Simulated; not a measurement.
Ge

Input

```
crystal:
  lattice:
    - [0.0, 2.82891, 2.82891]
    - [2.82891, 0.0, 2.82891]
    - [2.82891, 2.82891, 0.0]
  atoms:
    - { symbol: Ge, position: [0.75, 0.75, 0.75] }
    - { symbol: Ge, position: [0.5, 0.5, 0.5] }
hamiltonian:
  xc: pbe
  pseudopotentials: { kind: paw }
kpoints:
  mp_grid: { grid: [7, 7, 7] }
  band_path:
    path:
      - [[0.0, 0.0, 0.0], [0.5, 0.0, 0.5], [0.5, 0.25, 0.75], [0.375, 0.375, 0.75], [0.0, 0.0, 0.0], [0.5, 0.5, 0.5], [0.625, 0.25, 0.625], [0.5, 0.25, 0.75], [0.5, 0.5, 0.5], [0.375, 0.375, 0.75]]
      - [[0.625, 0.25, 0.625], [0.5, 0.0, 0.5]]
    npoints: 14
scf:
  occupations: { method: fermi_dirac, width: 0.05 }
  n_extra_bands: 6
output:
  forces: true
  stress: true
  eigenvalues: true
  fatbands: false
  write_density: true
  write_potential: true
  elf: true
  volumetric_format: npy
```

Run with:

```sh
dft run input.yaml --threads 2 --pin off --max-ram 5632MiB --backend cpu --events-out ev --progress --plain --runs-dir out
```

Below, planes, directions and counts refer to the conventional cell (a = 5.66 Å, b = 5.66 Å, c = 5.66 Å, α = 90.00°, β = 90.00°, γ = 90.00°).

Space group Fd-3m; computed pressure about 4 GPa in this cell.

Computed with Kohn-Sham DFT of a periodic cell, PBE, built-in PAW.

Predict the valence pseudo-density and electron localisation function between the atoms.

Answer. Ge–Ge (2.45 Å): ρ at the midpoint is about 0.51 e/Å³; the ELF peaks at about 0.75 between the atoms, as expected for localised, covalent bonding.

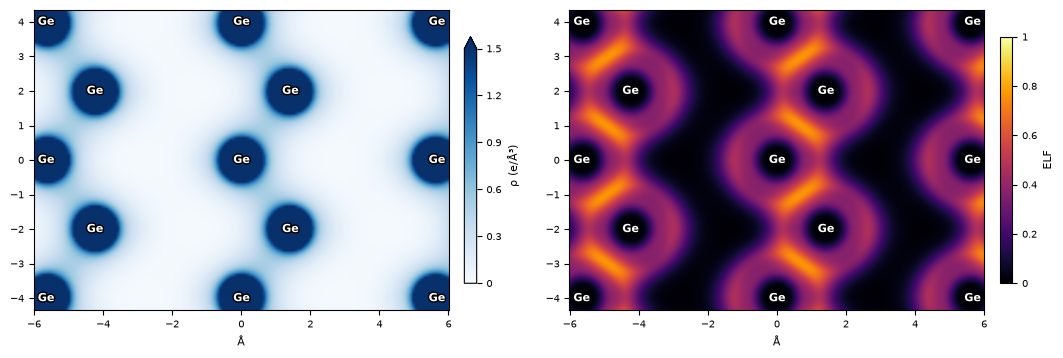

Computed valence pseudo-density and electron localisation function on the (101) plane of the conventional cell, in this order. 

In a PAW calculation such maps are meaningful between the atoms, not at the nuclei.

Cost: the PBE band structure behind this (2 atoms in its input) took 1.6 s on 2 threads of Arm Neoverse V2, with a peak memory of 0.31 GiB. The host was shared with other jobs. The program was a development build.
